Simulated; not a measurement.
C2H10Si2: geometry relaxation (part 1 of 3)

C2H10Si2, computed with RKS PBE0-D4/def2-TZVP.

The geometry is a transition state displaced along its imaginary mode. The reaction was set up to form Si1–H4 and to break Si1–C2 and C3–H4 (atoms counted from 1 in the order of the input); sticks are drawn by distance alone. Figures and captions count atoms from 1; the log counts them from 0 in places.

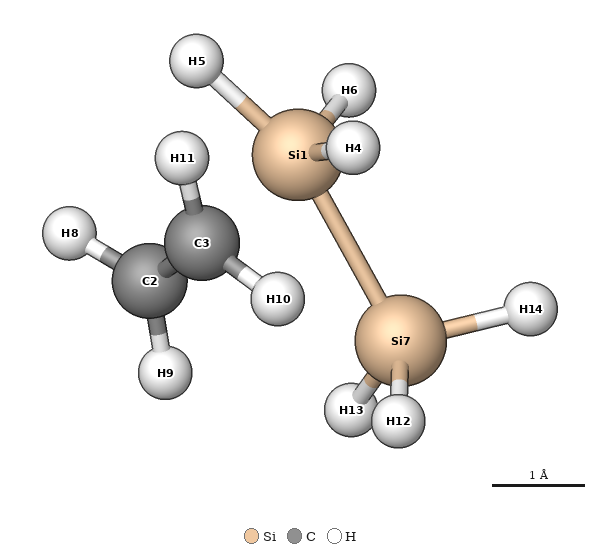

Fig. 1: The input geometry (ball-and-stick view, seen at a tilt; atoms are numbered from 1 in the order of the input).

Input:
```yaml
crystal:
  periodic: [false, false, false]
  atoms:
    - {symbol: Si, position_ang: [-0.109248, 0.411714, 1.132309]}
    - {symbol: C, position_ang: [0.142258, -1.500537, -0.177925]}
    - {symbol: C, position_ang: [1.384311, -1.027440, -0.289145]}
    - {symbol: H, position_ang: [1.193108, 0.839920, 0.637126]}
    - {symbol: H, position_ang: [0.434858, -0.573305, 2.183689]}
    - {symbol: H, position_ang: [-0.980167, 1.222537, 2.121680]}
    - {symbol: Si, position_ang: [-1.141045, 1.285156, -0.804778]}
    - {symbol: H, position_ang: [-0.077774, -2.242653, 0.587458]}
    - {symbol: H, position_ang: [-0.581798, -1.421941, -0.997334]}
    - {symbol: H, position_ang: [1.660720, -0.360886, -1.166920]}
    - {symbol: H, position_ang: [2.158863, -1.177259, 0.437300]}
    - {symbol: H, position_ang: [-0.347708, 0.976631, -2.029915]}
    - {symbol: H, position_ang: [-2.530449, 0.797299, -1.005862]}
    - {symbol: H, position_ang: [-1.206029, 2.770765, -0.627582]}
basis:
  gaussian: {orbitals: def2-TZVP}
hamiltonian: {xc: pbe0, dispersion: d4}
relax: {f_tol: 0.005, max_steps: 200}
```

Run as:
```bash
dft run in.yaml --threads 8 --pin off --events-out ev --progress --plain --max-ram 19148MiB
```

Output:
```
Functional definition: PBE0
  name "PBE0"
  cite "Adamo & Barone, J. Chem. Phys. 110, 6158 (1999) doi:10.1063/1.478522"
  cite "Perdew, Burke & Ernzerhof, Phys. Rev. Lett. 77, 3865 (1996) doi:10.1103/PhysRevLett.77.3865"
  parent pbe
  parameter a = 0.25
  parameter kappa = 0.804
  parameter beta = 0.06672455060314922
  exchange = (1 - a)*pbe_x(kappa = kappa, mu = beta*pi^2/3) + a*exact_x
  correlation = pbe_c(beta = beta)
1336 factors; their error is unknown
mean field evaluation 1: about -17974.7476 eV, gradient 5.0e1 eV
mean field evaluation 2: about -17968.8493 eV, gradient 6.5e1 eV
mean field evaluation 4: about -17980.8283 eV, gradient 4.9e0 eV
mean field evaluation 8: about -17980.8945 eV, gradient 6.1e-2 eV
mean field evaluation 16: about -17980.9508 eV, gradient 1.8e-4 eV
mean field -17980.95079693 eV, -660.7877538609 hartree, gradient 3.2e-5 eV, S^2 0.000000; 0 other end points of the search recorded, 0 dependent functions left out
the calculation of the forces begins
reference -17980.95083296 eV, -660.7877551852 hartree; 25, 25 occupied and 171, 171 virtual orbitals, 1336 factors
relax step   1: F+E_penalty+E_count = -17981.23309046 eV  Δ(F+E_penalty+E_count) = +0.000e0 eV  max|allowed force component| = 2.014e0 eV/Å  Δτ_max = 0.0000 Å  (28 SCF iters, accepted)
these checks for a lower state are left out or cut short: starts, cluster_reference, orbital_swaps, neighbouring_geometries, increment
1336 factors; their error is unknown
mean field -17981.44727629 eV, -660.8059991409 hartree, gradient 2.3e-5 eV, S^2 0.000000; 0 other end points of the search recorded, 0 dependent functions left out
[... from here on the field's lines of each further geometry are left out, up to the last ...]
relax step   2: F+E_penalty+E_count = -17981.73052765 eV  Δ(F+E_penalty+E_count) = -4.974e-1 eV  max|allowed force component| = 9.598e-1 eV/Å  Δτ_max = 0.1950 Å  (30 SCF iters, accepted)
relax step   3: F+E_penalty+E_count = -17982.23263152 eV  Δ(F+E_penalty+E_count) = -5.021e-1 eV  max|allowed force component| = 8.443e-1 eV/Å  Δτ_max = 0.1943 Å  (29 SCF iters, accepted)
relax step   4: F+E_penalty+E_count = -17982.56394536 eV  Δ(F+E_penalty+E_count) = -3.313e-1 eV  max|allowed force component| = 5.685e-1 eV/Å  Δτ_max = 0.1995 Å  (29 SCF iters, accepted)
relax step   5: F+E_penalty+E_count = -17982.76735261 eV  Δ(F+E_penalty+E_count) = -2.034e-1 eV  max|allowed force component| = 4.500e-1 eV/Å  Δτ_max = 0.1910 Å  (28 SCF iters, accepted)
relax step   6: F+E_penalty+E_count = -17982.86318834 eV  Δ(F+E_penalty+E_count) = -9.584e-2 eV  max|allowed force component| = 1.702e-1 eV/Å  Δτ_max = 0.2000 Å  (27 SCF iters, accepted)
relax step   7: F+E_penalty+E_count = -17982.88735624 eV  Δ(F+E_penalty+E_count) = -2.417e-2 eV  max|allowed force component| = 1.129e-1 eV/Å  Δτ_max = 0.1998 Å  (27 SCF iters, accepted)
relax step   8: F+E_penalty+E_count = -17982.89141044 eV  Δ(F+E_penalty+E_count) = -4.054e-3 eV  max|allowed force component| = 9.072e-2 eV/Å  Δτ_max = 0.1887 Å  (27 SCF iters, accepted)
relax step   9: F+E_penalty+E_count = -17982.89397418 eV  Δ(F+E_penalty+E_count) = -2.564e-3 eV  max|allowed force component| = 4.716e-2 eV/Å  Δτ_max = 0.0298 Å  (28 SCF iters, accepted)
relax step  10: F+E_penalty+E_count = -17982.89433666 eV  Δ(F+E_penalty+E_count) = -3.625e-4 eV  max|allowed force component| = 4.768e-3 eV/Å  Δτ_max = 0.0245 Å  (29 SCF iters, accepted)
relax step  11: F+E_penalty+E_count = -17982.89452066 eV  Δ(F+E_penalty+E_count) = -1.840e-4 eV  max|allowed force component| = 1.351e-2 eV/Å  Δτ_max = 0.0319 Å  (29 SCF iters, accepted)
relax step  12: F+E_penalty+E_count = -17982.89460023 eV  Δ(F+E_penalty+E_count) = -7.957e-5 eV  max|allowed force component| = 4.646e-2 eV/Å  Δτ_max = 0.0650 Å  (29 SCF iters, accepted)
relax step  13: F+E_penalty+E_count = -17982.89473507 eV  Δ(F+E_penalty+E_count) = -1.348e-4 eV  max|allowed force component| = 3.129e-2 eV/Å  Δτ_max = 0.0084 Å  (31 SCF iters, accepted)
relax step  14: F+E_penalty+E_count = -17982.89489900 eV  Δ(F+E_penalty+E_count) = -1.639e-4 eV  max|allowed force component| = 1.209e-2 eV/Å  Δτ_max = 0.0106 Å  (29 SCF iters, accepted)
relax step  15: F+E_penalty+E_count = -17982.89495308 eV  Δ(F+E_penalty+E_count) = -5.408e-5 eV  max|allowed force component| = 2.317e-3 eV/Å  Δτ_max = 0.0088 Å  (29 SCF iters, accepted)
relax step  16: F+E_penalty+E_count = -17982.89507897 eV  Δ(F+E_penalty+E_count) = -1.259e-4 eV  max|allowed force component| = 2.627e-2 eV/Å  Δτ_max = 0.0411 Å  (29 SCF iters, accepted)
relax step  17: F+E_penalty+E_count = -17982.89512756 eV  Δ(F+E_penalty+E_count) = -4.859e-5 eV  max|allowed force component| = 2.091e-2 eV/Å  Δτ_max = 0.0247 Å  (29 SCF iters, accepted)
relax step  18: F+E_penalty+E_count = -17982.89520128 eV  Δ(F+E_penalty+E_count) = -7.372e-5 eV  max|allowed force component| = 1.835e-2 eV/Å  Δτ_max = 0.0240 Å  (29 SCF iters, accepted)
relax step  19: F+E_penalty+E_count = -17982.89532599 eV  Δ(F+E_penalty+E_count) = -1.247e-4 eV  max|allowed force component| = 2.141e-2 eV/Å  Δτ_max = 0.0418 Å  (28 SCF iters, accepted)
relax step  20: F+E_penalty+E_count = -17982.89466210 eV  Δ(F+E_penalty+E_count) = +6.639e-4 eV  max|allowed force component| = 8.364e-2 eV/Å  Δτ_max = 0.1110 Å  (28 SCF iters, rejected (line search))
relax step  21: F+E_penalty+E_count = -17982.89555811 eV  Δ(F+E_penalty+E_count) = -2.321e-4 eV  max|allowed force component| = 2.798e-2 eV/Å  Δτ_max = 0.0544 Å  (28 SCF iters, accepted)
relax step  22: F+E_penalty+E_count = -17982.89540287 eV  Δ(F+E_penalty+E_count) = +1.552e-4 eV  max|allowed force component| = 8.461e-2 eV/Å  Δτ_max = 0.0764 Å  (27 SCF iters, rejected (line search))
relax step  23: F+E_penalty+E_count = -17982.89582512 eV  Δ(F+E_penalty+E_count) = -2.670e-4 eV  max|allowed force component| = 2.861e-2 eV/Å  Δτ_max = 0.0374 Å  (29 SCF iters, accepted)
relax step  24: F+E_penalty+E_count = -17982.89600341 eV  Δ(F+E_penalty+E_count) = -1.783e-4 eV  max|allowed force component| = 4.955e-2 eV/Å  Δτ_max = 0.0488 Å  (28 SCF iters, accepted)
relax step  25: F+E_penalty+E_count = -17982.89633489 eV  Δ(F+E_penalty+E_count) = -3.315e-4 eV  max|allowed force component| = 5.410e-2 eV/Å  Δτ_max = 0.0203 Å  (28 SCF iters, accepted)
relax step  26: F+E_penalty+E_count = -17982.89654410 eV  Δ(F+E_penalty+E_count) = -2.092e-4 eV  max|allowed force component| = 4.027e-2 eV/Å  Δτ_max = 0.0141 Å  (29 SCF iters, accepted)
relax step  27: F+E_penalty+E_count = -17982.89679669 eV  Δ(F+E_penalty+E_count) = -2.526e-4 eV  max|allowed force component| = 3.027e-2 eV/Å  Δτ_max = 0.0216 Å  (28 SCF iters, accepted)
relax step  28: F+E_penalty+E_count = -17982.89712749 eV  Δ(F+E_penalty+E_count) = -3.308e-4 eV  max|allowed force component| = 4.698e-2 eV/Å  Δτ_max = 0.0543 Å  (27 SCF iters, accepted)
relax step  29: F+E_penalty+E_count = -17982.89724863 eV  Δ(F+E_penalty+E_count) = -1.211e-4 eV  max|allowed force component| = 4.069e-2 eV/Å  Δτ_max = 0.0168 Å  (29 SCF iters, accepted)
relax step  30: F+E_penalty+E_count = -17982.89745344 eV  Δ(F+E_penalty+E_count) = -2.048e-4 eV  max|allowed force component| = 1.933e-2 eV/Å  Δτ_max = 0.0274 Å  (29 SCF iters, accepted)
relax step  31: F+E_penalty+E_count = -17982.89754707 eV  Δ(F+E_penalty+E_count) = -9.363e-5 eV  max|allowed force component| = 1.645e-2 eV/Å  Δτ_max = 0.0344 Å  (28 SCF iters, accepted)
relax step  32: F+E_penalty+E_count = -17982.89751795 eV  Δ(F+E_penalty+E_count) = +2.911e-5 eV  max|allowed force component| = 1.610e-2 eV/Å  Δτ_max = 0.0197 Å  (29 SCF iters, rejected (line search))
relax step  33: F+E_penalty+E_count = -17982.89758802 eV  Δ(F+E_penalty+E_count) = -4.095e-5 eV  max|allowed force component| = 1.036e-2 eV/Å  Δτ_max = 0.0097 Å  (29 SCF iters, accepted)
relax step  34: F+E_penalty+E_count = -17982.89760887 eV  Δ(F+E_penalty+E_count) = -2.085e-5 eV  max|allowed force component| = 1.318e-2 eV/Å  Δτ_max = 0.0096 Å  (29 SCF iters, accepted)
relax step  35: F+E_penalty+E_count = -17982.89761641 eV  Δ(F+E_penalty+E_count) = -7.537e-6 eV  max|allowed force component| = 8.410e-3 eV/Å  Δτ_max = 0.0035 Å  (30 SCF iters, accepted)
relax step  36: F+E_penalty+E_count = -17982.89762978 eV  Δ(F+E_penalty+E_count) = -1.337e-5 eV  max|allowed force component| = 5.903e-3 eV/Å  Δτ_max = 0.0100 Å  (29 SCF iters, accepted)
relax step  37: F+E_penalty+E_count = -17982.89763639 eV  Δ(F+E_penalty+E_count) = -6.606e-6 eV  max|allowed force component| = 1.071e-2 eV/Å  Δτ_max = 0.0063 Å  (30 SCF iters, accepted)
relax step  38: F+E_penalty+E_count = -17982.89764511 eV  Δ(F+E_penalty+E_count) = -8.722e-6 eV  max|allowed force component| = 1.415e-2 eV/Å  Δτ_max = 0.0121 Å  (29 SCF iters, accepted)
relax step  39: F+E_penalty+E_count = -17982.89762834 eV  Δ(F+E_penalty+E_count) = +1.677e-5 eV  max|allowed force component| = 8.096e-3 eV/Å  Δτ_max = 0.0186 Å  (29 SCF iters, rejected (line search))
the calculation of the forces begins
reference -17982.65484407 eV, -660.8503764383 hartree; 25, 25 occupied and 171, 171 virtual orbitals, 1336 factors
relax step  40: F+E_penalty+E_count = -17982.89765376 eV  Δ(F+E_penalty+E_count) = -8.654e-6 eV  max|allowed force component| = 3.677e-3 eV/Å  Δτ_max = 0.0090 Å  (29 SCF iters, accepted)
```

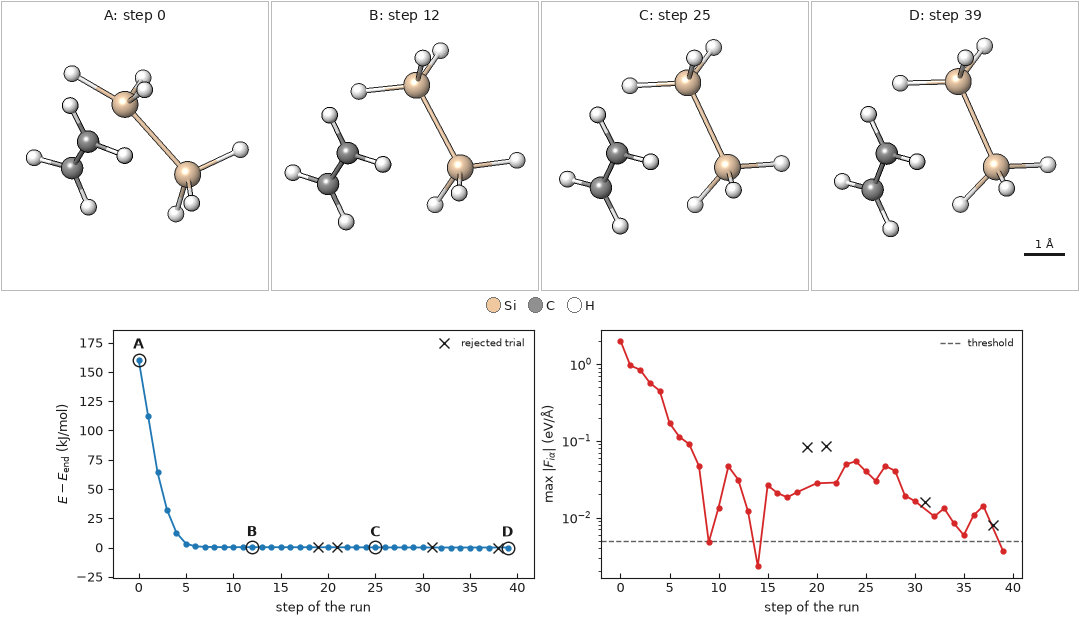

Fig. 2: Frames of the relaxation (ball-and-stick view, seen at a tilt) above the curves, on which the letters mark them (the first geometry is step 0 here and step 1 in the log).

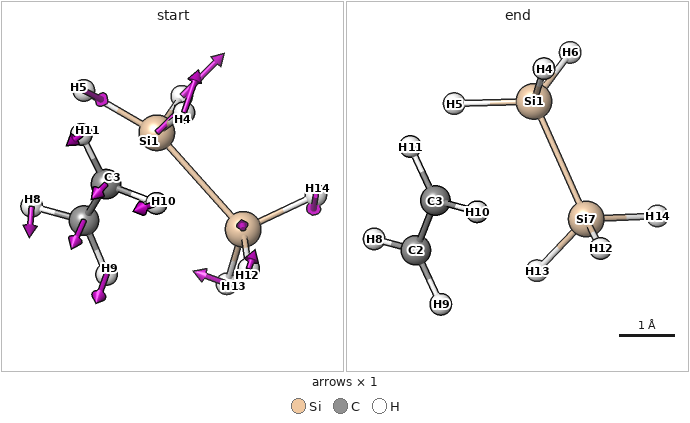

Fig. 3: Before (left) and after (right) the relaxation, at one scale (ball-and-stick view, seen at a tilt). The pink arrows give the displacements, at true length. The energy falls by 160.6 kJ/mol in 39 geometry steps. The largest force component goes from 2 to 0.0037 eV/Å. The line search rejected the trial steps at points 19, 21, 31, 38 (counted from 0) and went back. The atom that moves furthest after the best rigid fit is H6 (1.13 Å). By element the largest moves are H 1.13 Å, Si 0.84 Å, C 0.71 Å. Among the contacts that change: Si1–H6 1.548 → 1.489 Å, Si1–H5 1.540 → 1.486 Å, C3–H10 1.136 → 1.085 Å, Si1–H4 1.458 → 1.488 Å. Among the angles that change: H5–Si1–Si7 161.9° → 111.3°, H4–Si1–Si7 90.2° → 110.7°, H4–Si1–H6 124.5° → 108.1°. (Atoms are counted from 1 in the order of the input.)

```
1336 factors; their error is unknown
mean field -17982.65480582 eV, -660.8503750326 hartree, gradient 7.4e-5 eV, S^2 0.000000; 1 other end points of the search recorded, 0 dependent functions left out
the calculation of the forces begins
reference -17982.65484407 eV, -660.8503764383 hartree; 25, 25 occupied and 171, 171 virtual orbitals, 1336 factors
Total energy: -17982.89769202 eV, -660.8593009357 hartree
Atom 0 at    -0.096390     1.173953     1.480420 Å, force    -0.000542     0.000189    -0.001275 eV/Å
Atom 1 at     0.289856    -1.950930    -0.714690 Å, force    -0.000909    -0.003677     0.000648 eV/Å
Atom 2 at     1.475550    -1.401555    -0.501655 Å, force     0.002308     0.001600    -0.001487 eV/Å
Atom 3 at     1.361773     1.406768     1.299203 Å, force    -0.000543    -0.000222     0.000737 eV/Å
Atom 4 at    -0.292333    -0.159593     2.106757 Å, force     0.000377     0.000557     0.000448 eV/Å
Atom 5 at    -0.616514     2.206496     2.419408 Å, force     0.000771    -0.000727    -0.000123 eV/Å
Atom 6 at    -1.219985     1.326002    -0.573106 Å, force     0.000199    -0.000157    -0.000378 eV/Å
Atom 7 at    -0.227423    -2.506833     0.059977 Å, force     0.001461     0.003121    -0.002551 eV/Å
Atom 8 at    -0.211733    -1.869072    -1.672975 Å, force     0.001511     0.000822     0.002765 eV/Å
Atom 9 at     1.992259    -0.844466    -1.275853 Å, force    -0.002325    -0.001857     0.002947 eV/Å
Atom 10 at     1.979120    -1.487202     0.455255 Å, force    -0.001850     0.000033    -0.002259 eV/Å
Atom 11 at    -0.273990     1.235377    -1.715857 Å, force     0.000371    -0.000010     0.000177 eV/Å
Atom 12 at    -2.228588     0.240044    -0.701446 Å, force    -0.000406    -0.000704     0.000173 eV/Å
Atom 13 at    -1.931702     2.631011    -0.665335 Å, force    -0.000425     0.001033     0.000178 eV/Å
Dipole moment:     0.041865    -0.079458    -0.028431 e Å
```

Trajectory as extended XYZ (Å, eV, eV/Å), 40 frames, from step=1 to step=40:
```
14
Properties=species:S:1:pos:R:3:forces:R:3 step=1 energy=-17981.23309
Si   -0.1092    0.4117    1.1323   -0.7864   0.2469   1.4924
C     0.1423   -1.5005   -0.1779   -0.5733  -1.3348  -0.4740
C     1.3843   -1.0274   -0.2891    0.8909   1.3449  -2.0139
H     1.1931    0.8399    0.6371    0.8531   0.9681   0.0945
H     0.4349   -0.5733    2.1837   -0.6376   0.1055  -0.5565
H    -0.9802    1.2225    2.1217    0.4728   0.1240  -0.2242
Si   -1.1410    1.2852   -0.8048   -0.2356  -0.2065   0.1460
H    -0.0778   -2.2427    0.5875   -0.1654   0.1919  -0.0923
H    -0.5818   -1.4219   -0.9973    0.2954   0.0104   0.3251
H     1.6607   -0.3609   -1.1669   -0.2781  -1.0451   1.1260
H     2.1589   -1.1773    0.4373    0.1926  -0.2368   0.2523
H    -0.3477    0.9766   -2.0299    0.0030  -0.0123  -0.0040
H    -2.5304    0.7973   -1.0059   -0.0874  -0.0050  -0.1025
H    -1.2060    2.7708   -0.6276    0.0561  -0.1513   0.0310
14
Properties=species:S:1:pos:R:3:forces:R:3 step=2 energy=-17981.73053
Si   -0.0995    0.4651    1.1683   -0.2550   0.6742   0.9361
C     0.1657   -1.5495   -0.2250    0.6167  -0.6432  -0.3270
C     1.4050   -1.0399   -0.3261   -0.1138  -0.1429  -0.9598
H     1.2313    0.9992    0.7428    0.0359   0.4034   0.2785
H     0.3208   -0.6199    2.1456   -0.4941   0.1236  -0.4526
H    -0.9202    1.3100    2.1405    0.3846   0.1713  -0.0781
Si   -1.1726    1.2472   -0.7871   -0.0566  -0.0988   0.1262
H    -0.0897   -2.2347    0.5807   -0.0415   0.1309  -0.1627
H    -0.5726   -1.4315   -1.0150    0.1399  -0.0191   0.0687
H     1.6853   -0.4156   -1.1860   -0.1166  -0.2953   0.3815
H     2.1784   -1.2088    0.4080   -0.0060  -0.1028   0.1278
H    -0.3625    0.9608   -2.0099   -0.0320  -0.0597   0.0554
H    -2.5653    0.7862   -1.0300   -0.0423  -0.0450  -0.0213
H    -1.2040    2.7313   -0.6068   -0.0192  -0.0967   0.0273
14
Properties=species:S:1:pos:R:3:forces:R:3 step=3 energy=-17982.23263
Si   -0.1250    0.5994    1.2494    0.2323   0.4157   0.3200
C     0.2313   -1.6848   -0.3265    0.7224   0.1456   0.1239
C     1.4613   -1.1533   -0.4215   -0.8443  -0.2426   0.5569
H     1.2290    1.1495    0.8592   -0.2578   0.0581   0.3448
H     0.1712   -0.6199    2.0921   -0.4212   0.2468  -0.4524
H    -0.8550    1.4747    2.2203    0.1944   0.2346   0.0617
Si   -1.1976    1.2346   -0.7576    0.0410  -0.1372   0.0871
H    -0.0823   -2.2645    0.5466    0.2223  -0.0458  -0.4380
H    -0.5446   -1.4752   -1.0582    0.1758  -0.2115  -0.1247
H     1.7026   -0.4425   -1.1936    0.1565  -0.0816  -0.4041
H     2.1900   -1.2430    0.3863   -0.1051  -0.2615  -0.2952
H    -0.3774    0.9378   -1.9744   -0.0420  -0.0511   0.1654
H    -2.5851    0.7694   -1.0253   -0.0126  -0.0467   0.0609
H    -1.2185    2.7179   -0.5967   -0.0618  -0.0228  -0.0062
14
Properties=species:S:1:pos:R:3:forces:R:3 step=4 energy=-17982.56395
Si   -0.1466    0.7479    1.3163    0.2365  -0.2518   0.0895
C     0.2652   -1.7443   -0.3750    0.4907   0.0839   0.0084
C     1.4743   -1.1760   -0.4467   -0.4881  -0.5165   0.4161
H     1.2383    1.2480    0.9885   -0.2409  -0.0519   0.2241
H     0.0046   -0.5917    2.0156   -0.2829   0.5685  -0.3353
H    -0.7962    1.6462    2.3038    0.0294   0.2030   0.1229
Si   -1.2204    1.2411   -0.7254    0.1649   0.0236   0.1357
H    -0.0444   -2.3633    0.4720    0.2384   0.1011  -0.3130
H    -0.4997   -1.5745   -1.1316    0.1937  -0.0774  -0.0169
H     1.7433   -0.5053   -1.2488    0.0448  -0.0026  -0.1985
H     2.2170   -1.3104    0.3463   -0.2246  -0.0490  -0.2974
H    -0.3823    0.9090   -1.9191   -0.0558  -0.0149   0.1627
H    -2.5985    0.7463   -0.9888    0.0085  -0.0509   0.1153
H    -1.2548    2.7269   -0.6071   -0.1146   0.0349  -0.1136
```

The PBE0-D4/def2-TZVP run behind this (14 atoms in its input) needed 45 s on 8 threads of Intel Xeon Platinum 8488C. The host was shared, and the program was a development build.
